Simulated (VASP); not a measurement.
# Ni: crystal structure

Ni (space group Fm3̄m, No. 225); a = 3.462 Å. The picture shows the structure after relaxing cell and atoms with PBEsol in VASP.

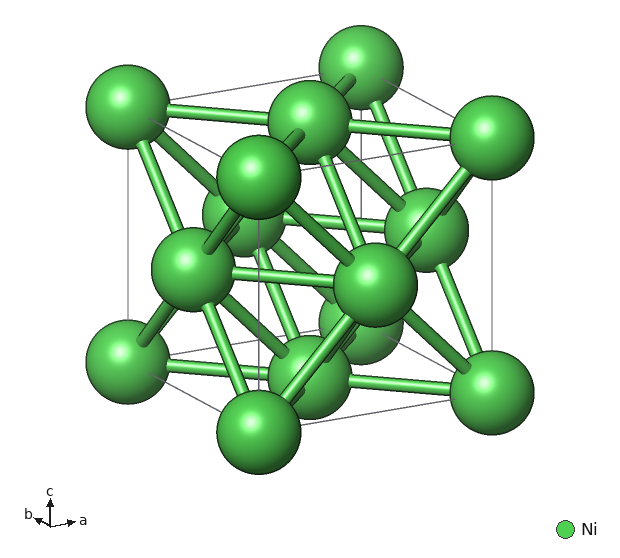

The frame is the conventional cell.

Each Ni has twelve Ni neighbours, 2.45 Å away, at the corners of a regular cuboctahedron.

With 4 formula units in a cell of 41.5 Å³ the density is 9.39 g/cm³.

Run time: 88 s on 4 MPI ranks of Intel Xeon Platinum 8375C at 2.90GHz (Ice Lake), shared host (VASP, cell relaxation, PBEsol, spin-polarised, Ni, 1 atom, k-mesh 24×24×24, cutoff 520 eV).
